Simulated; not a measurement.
# CdF2 (model structure): what the settings do to the optical spectrum

How far do the settings move the optical read-outs of CdF2 (model structure)? The structure is a model built here, which may or may not match a known phase.

Main program and level: unnamed code; DFT, PBE, plane-wave PAW, default files, scalar-relativistic, independent-particle optical response without local fields.

**1. The structure**

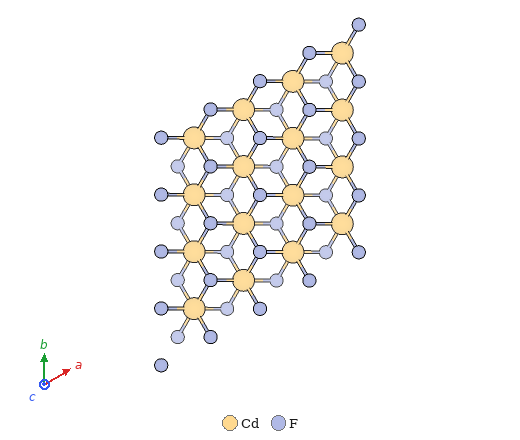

The starting structure, seen from above (cadmium orange, fluorine light blue). 4×4×1 cells are drawn. Bonds to atoms that aren't drawn are left out. Some periodic images of atoms are drawn too.

The cell holds 3 atoms: 1 Cd and 2 F. Its edges and angles: a = 2.960 Å, b = 2.960 Å, c = 28.210 Å, α = 90.0°, β = 90.0°, γ = 60.2°. All Cl replaced by F in a single layer of CdCl2. Vacuum lies along c. The height across the vacuum is the one that the program set for its solve, not the one typed.

**2. Relaxation**

Spectra hang on bond lengths, so the cell is first brought to its minimum.

This step: DFT, PBE, plane-wave PAW, default files, scalar-relativistic, relaxation.

input.yaml

```yaml
crystal:
  lattice:
    - [2.95993756, 0.0, 0.0]
    - [1.47006705, 2.56882686, 0.0]
    - [0.0, 0.0, 18.87396684]
  atoms:
    - { symbol: Cd, position: [0.66717091, 0.66549302, 0.5] }
    - { symbol: F, position: [0.0, 0.0, 0.55841449] }
    - { symbol: F, position: [0.33434183, 0.33098603, 0.44158551] }
  periodic: [true, true, false]
kpoints:
  mp_grid: { grid: [10, 10, 1] }
scf:
  occupations: { method: fermi_dirac, width: 0.05 }
hamiltonian:
  xc: pbe
  pseudopotentials: { kind: paw }
output:
  forces: true
  stress: true
relax:
  f_tol: 0.02
  max_steps: 50
  cell: {}
```

Started as:

```
$ dft run input.yaml --threads 4 --pin off --max-ram 8192MiB --backend cpu --events-out ev --progress --plain --runs-dir out
```

Numbers of over 12 decimals in the logs are rounded to 6 here.

What it wrote:

```text
[...]
F+E_penalty+E_count = -9871.95632272 eV   max|allowed force component| = 3.085e-3 eV/Å   (the final SCF, on the basis selected at the relaxed cell)
  cell:  # Å, volume = 308.2091 Å³
    - [3.551610, 0.00676786, 0]
    - [1.769798, 3.079584, 0]
    - [0, 0, 28.210053]
  atoms:
    - { symbol: Cd, position: [0.667171, 0.665493, 0.334526] }
    - { symbol: F, position: [0.000497703, -0.00116936, 0.369782] }
    - { symbol: F, position: [0.333844, 0.332155, 0.299269] }
[key lines of the parts left out:]
SCF converged after 6 iterations
Free energy (F): -9871.956323 eV
Fermi energy:    -6.777131 eV
P = ½ c Tr σ = 0.0327 N/m
```

Elapsed: 16 s, on 4 threads of AMD EPYC 9R45, shared host; peak memory 0.78 GiB.

With the open boundary the program solves in a cell lengthened to 28.2 Å along the normal; volumes below are of that cell.

The steps of the relaxation:

```
step  energy less that of the first step (eV)  largest force component (eV/Å)  volume (Å³)
   1                                   0.0000                          3.8660       214.50
   2                                  -1.4364                          1.0395       235.83
   3                                  -1.8124                          0.2664       258.27
   4                                  -1.8285                          0.0185       282.09
   5                                  -1.8649                          0.0246       271.20
   6                                  -1.8647                          0.0034       271.82
  7*                                  -2.0907                          0.0052       271.82
   8                                  -2.1781                          0.0111       285.78
   9                                  -2.2023                          0.0119       305.79
  10                                  -2.2049                          0.0015       304.07
 11*                                  -2.2455                          0.0035       304.07
  12                                  -2.2456                          0.0055       307.19
  13                                  -2.2452                          0.0028       308.21
 14*                                  -2.2475                          0.0031       308.21
```

Relaxation steps marked * repeat the geometry before them on a plane-wave basis chosen anew for their cell, so energy and pressure can jump there.

The run keeps the 2 symmetry operations that it works with, so distortions that break them were not tested.

```
cell as run  before  after   change
      a (Å)   2.960  3.552  +20.0 %
      b (Å)   2.960  3.552  +20.0 %
      γ (°)   60.22  60.01   -0.4 %
```

The atoms that moved most (Å, along periodic axes as changes of fractional coordinates times the final cell, across vacuum about the mean position):

```
atom     dx      dy      dz  length
  F3  0.000   0.004   0.108   0.108
  F2  0.000  -0.004  -0.108   0.108
```

The relaxed structure:

```xyz
3
Lattice="3.5516 0.0068 0.0000 1.7698 3.0796 0.0000 0.0000 0.0000 28.2101" Properties=species:S:1:pos:R:3
Cd    3.5473    2.0540    9.4370
F    -0.0003   -0.0036   10.4316
F     1.7735    1.0252    8.4424
```

The relaxation ends with a largest force component of 0.0031 eV/Å.

**3. Spectrum**

With the density converged, the vertical transitions are summed over the zone.

This step: DFT, PBE, plane-wave PAW, default files, scalar-relativistic, independent-particle optical response without local fields.

input.yaml

```yaml
crystal:
  lattice:
    - [3.5516104583, 0.0067678617, 0.0]
    - [1.7697977974, 3.0795842981, 0.0]
    - [0.0, 0.0, 16.99]
  atoms:
    - { symbol: Cd, position: [0.6671709133, 0.6654930167, 0.5] }
    - { symbol: F, position: [0.0004977032, -0.0011693588, 0.5585402458] }
    - { symbol: F, position: [0.3338441235, 0.3321553922, 0.4414597542] }
kpoints:
  mp_grid: { grid: [9, 9, 1] }
scf:
  occupations: { method: fixed }
hamiltonian:
  xc: pbe
  pseudopotentials: { kind: paw }
output:
  optics:
    e_range: [0, 10]
    de: 0.05
    sigma: 0.15
    nscf_kmesh: { grid: [15, 15, 1] }
    bands: { spectra_wanted_up_to: 10 }
```

What it wrote:

```text
[...]
Crystal: 3 atoms, lattice volume = 185.624 Å³
Basis set: ecut = 420 eV, 3591 PW (Γ)
Bands: 21, of which v1, the nominal top of the filled ones, is band 17 counted from 1 (16 counted from 0)
[...]
k-points: 41 of 81
[...]
SCF 1 converged in 8 iterations: F = -9871.956494 eV  dr2 = 9.26e-12
[...]
SCF converged after 8 iterations
Free energy (F): -9871.956494 eV
[...]
Fermi energy:    -5.599725 eV
[...]
(head of the table of spectra)
# eps_inf(xx yy zz) = 1.458159 1.458182 1.367525
# eps_inf_bands = all
# eps_inf_summed_bands(xx yy zz) = 1.336077 1.336101 1.240458
# eps_inf_completed(xx yy zz) = 1.458159 1.458182 1.367525
# k_sum = mesh_cells
# eps2_relative_error = 0.0010
# eps_inf_relative_error = 0.0055
# f_sum_n_eff(xx yy zz) = 5.094054 5.094154 4.625849 of n_electrons = 34.000000
# f_sum_n_eff_momentum_only(xx yy zz) = 3.913378 3.913230 3.268071
# n_bands = 29
# n_bands_set_by = photon_energy
# valid_up_to_ev = 14.400504
# evaluated_top_ev = 118.050000
# all_electron_strengths = true
# band_completion = completed
# lanczos_steps = 12
# wanted_up_to_ev = 10.000000
# change_inside_cells = 0.0012 (estimated)
```

Wall time 19 s (4 threads); peak memory 1.5 GiB; 72 s of CPU time.

This step gave:

```
static polarisability along x                         : 0.6194 Å
onset (0.5 % absorbance, or the direct gap if higher) : 4.856 eV
strongest absorbance peak                             : 9.487 eV
peak absorbance                                       : 7.481 %
least direct gap on the mesh                          : 3.872 eV
bands summed                                          : 29
spectra valid up to                                   : 14.40 eV
program's estimate of the k-sum error in Im epsilon   : 0.1 %
electrons in the f-sum                                : 5.094
```

The absorbance of the free sheet, E ∥ x or y has structure finer than the step of the table below, so its rows give means over 1 eV, whole bins alone (the curve runs from 0 to 10 eV). Peaks (eV: height): 9.5: 7.47.

The absorbance of the free sheet, E ∥ x or y by photon energy; means over each step:

```
photon energy (eV)  absorbance of the free sheet, E ∥ x or y (%)
                 3                                             0
                 4                                        0.0717
                 5                                          1.48
                 6                                          2.23
                 7                                          2.12
                 8                                          2.65
                 9                                          4.46
```

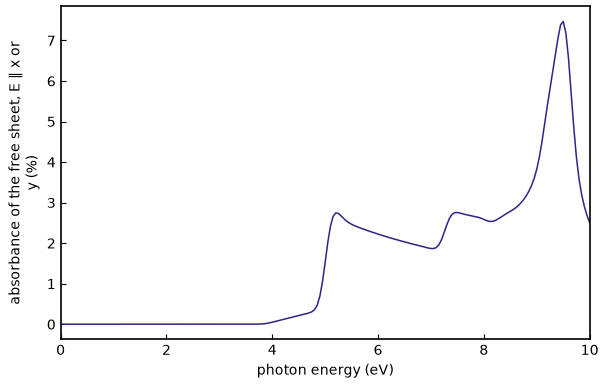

Absorbance of the free sheet, E ∥ x or y, plotted against photon energy.

**4. Functional r2SCAN**

The geometry of step 3 again, with the functional and the cutoff changed.

One rung up from the GGA: a meta-GGA.

This step: DFT, r2SCAN, plane-wave PAW, default files, scalar-relativistic, independent-particle optical response without local fields.

Changes to input.yaml since step 3:

```diff
@@ -14,3 +14,3 @@
 hamiltonian:
-  xc: pbe
+  xc: r2scan
   pseudopotentials: { kind: paw }
```

Total energies of two functionals don't compare. The cutoff isn't typed and follows the default for these files.

What it wrote:

```text
[...]
Crystal: 3 atoms, lattice volume = 185.624 Å³
Basis set: ecut = 500 eV, 4753 PW (Γ), exchange–correlation on 108×108×500 points (64 copies of the dense FFT grid, shifted against one another)
Bands: 21, of which v1, the nominal top of the filled ones, is band 17 counted from 1 (16 counted from 0)
[...]
k-points: 41 of 81
[...]
SCF 1 converged in 9 iterations: F = -9888.911501 eV  dr2 = 3.28e-12
[...]
SCF converged after 9 iterations
Free energy (F): -9888.911501 eV
[...]
Fermi energy:    -6.062748 eV
[...]
(head of the table of spectra)
# eps_inf(xx yy zz) = 1.394816 1.394836 1.322131
# eps_inf_bands = all
# eps_inf_summed_bands(xx yy zz) = 1.272313 1.272332 1.192900
# eps_inf_completed(xx yy zz) = 1.394816 1.394836 1.322131
# k_sum = mesh_cells
# eps2_relative_error = 0.0015
# eps_inf_relative_error = 0.0067
# f_sum_n_eff(xx yy zz) = 4.842307 4.842424 4.265358 of n_electrons = 34.000000
# f_sum_n_eff_momentum_only(xx yy zz) = 3.472392 3.472115 2.784623
# n_bands = 28
# n_bands_set_by = photon_energy
# valid_up_to_ev = 14.806381
# evaluated_top_ev = 119.250000
# all_electron_strengths = true
# band_completion = completed
# lanczos_steps = 12
# wanted_up_to_ev = 10.000000
# change_inside_cells = 0.0009 (estimated)
```

Elapsed: 37 s, on 4 threads; peak memory 2.1 GiB; 2.4 min of CPU time.

Numbers from this step:

* static polarisability along x: 0.5338 Å
* onset (0.5 % absorbance, or the direct gap if higher): 5.559 eV
* least direct gap on the mesh: 4.565 eV
* bands summed: 28
* spectra valid up to: 14.81 eV
* program's estimate of the k-sum error in Im epsilon: 0.15 %
* electrons in the f-sum: 4.842

The absorbance of the free sheet has structure finer than the step of the table below, so its rows give means over 0.5 eV, whole bins alone (the curve runs from 0 to 10 eV). Peaks (eV: height): base run 9.50: 7.47; functional r2SCAN 5.90: 2.63.

The runs together. Absorbance of the free sheet against photon energy; means over each step:

```
photon energy (eV)  base run (%)  functional r2SCAN (%)
               3.5        2.4e-4                      0
               4.0        0.0559                      0
               4.5         0.215                 0.0161
               5.0          1.55                  0.146
               5.5          2.49                  0.612
               6.0          2.22                   2.46
               6.5          2.03                   2.25
               7.0          1.94                   2.05
               7.5          2.66                   1.88
               8.0          2.60                   2.10
               8.5          2.80                   2.62
               9.0          4.07                   2.50
               9.5          6.40                   2.86
```

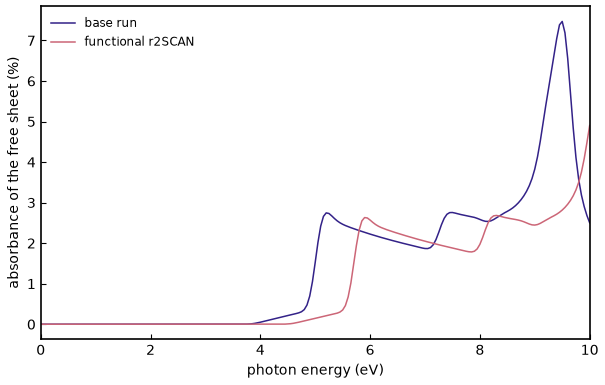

Absorbance of the free sheet, plotted against photon energy.

The static polarisability goes from 0.619 to 0.534 Å, the least direct gap goes from 3.87 to 4.56 eV and the onset goes from 4.86 to 5.56 eV, at 2.0 times the base run's time.

**5. Sum at the mesh points, 15×15×1**

Without k·p interpolation the sum runs over the mesh points alone, as most programs do it; it is cheaper and noisier.

This step: DFT, PBE, plane-wave PAW, default files, scalar-relativistic, independent-particle optical response without local fields.

Changes to input.yaml since step 4:

```diff
@@ -14,3 +14,3 @@
 hamiltonian:
-  xc: r2scan
+  xc: pbe
   pseudopotentials: { kind: paw }
@@ -22,2 +22,3 @@
     nscf_kmesh: { grid: [15, 15, 1] }
+    kdotp_interpolation: "off"
     bands: { spectra_wanted_up_to: 10 }
```

What it wrote:

```text
[...]
Crystal: 3 atoms, lattice volume = 185.624 Å³
Basis set: ecut = 420 eV, 3591 PW (Γ)
Bands: 21, of which v1, the nominal top of the filled ones, is band 17 counted from 1 (16 counted from 0)
[...]
k-points: 41 of 81
[...]
SCF 1 converged in 8 iterations: F = -9871.956494 eV  dr2 = 9.26e-12
[...]
SCF converged after 8 iterations
Free energy (F): -9871.956494 eV
[...]
Fermi energy:    -5.599725 eV
[...]
(head of the table of spectra)
# eps_inf(xx yy zz) = 1.458264 1.458280 1.367798
# eps_inf_bands = all
# eps_inf_summed_bands(xx yy zz) = 1.336182 1.336197 1.240732
# eps_inf_completed(xx yy zz) = 1.458264 1.458280 1.367798
# k_sum = mesh_points (output.optics.kdotp_interpolation: off)
# eps_inf_relative_error = 0.0016
# f_sum_n_eff(xx yy zz) = 5.099937 5.099919 4.637082 of n_electrons = 34.000000
# f_sum_n_eff_momentum_only(xx yy zz) = 3.916332 3.916325 3.271430
# n_bands = 29
# n_bands_set_by = photon_energy
# valid_up_to_ev = 14.524371
# evaluated_top_ev = 118.050000
# all_electron_strengths = true
# band_completion = completed
# lanczos_steps = 11
# wanted_up_to_ev = 10.000000
```

It took 14 s on 4 threads; peak memory 1.2 GiB.

Numbers from this step:

```
static polarisability along x : 0.6196 Å
least direct gap on the mesh  : 3.872 eV
bands summed                  : 29
spectra valid up to           : 14.52 eV
electrons in the f-sum        : 5.100
```

The sum runs over mesh points 0.14 Å⁻¹ apart with no interpolation, so peaks are partly noise of the mesh and static values carry its error.

The absorbance of the free sheet has structure finer than the step of the table below, so its rows give means over 0.5 eV, whole bins alone (the curve runs from 0 to 10 eV). Peaks (eV: height): base run 9.50: 7.47; sum at the mesh points, 15×15×1 5.50: 2.97, 5.95: 2.94, 6.65: 3.05, 7.40: 3.44, 9.45: 7.88.

The runs together. Table of absorbance of the free sheet by photon energy; means over each step:

```
photon energy (eV)  base run (%)  sum at the mesh points, 15×15×1 (%)
               3.5        2.4e-4                               1.5e-4
               4.0        0.0559                               0.0501
               4.5         0.215                                0.208
               5.0          1.55                                 1.55
               5.5          2.49                                 2.45
               6.0          2.22                                 2.36
               6.5          2.03                                 2.12
               7.0          1.94                                 1.62
               7.5          2.66                                 2.73
               8.0          2.60                                 2.72
               8.5          2.80                                 2.70
               9.0          4.07                                 4.03
               9.5          6.40                                 6.41
```

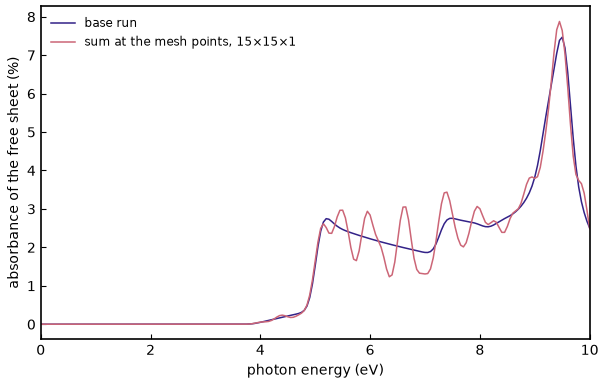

Absorbance of the free sheet, plotted against photon energy.

The static polarisability hardly moves (0.6194 to 0.6196 Å) and the least direct gap stays at 3.87 eV, in 77 % of the base run's time.

(Continued in part 2 of 2.)

[Logs are printed without paths, hosts, clocks, repeated set-up lines and the standing remarks that a program may print on its own settings, such as how far it seeks lower states.]

[Hosts, paths, dates, database ids (printed as entryN), source tags and the programs' standing remarks are cut or masked in the printed files.]
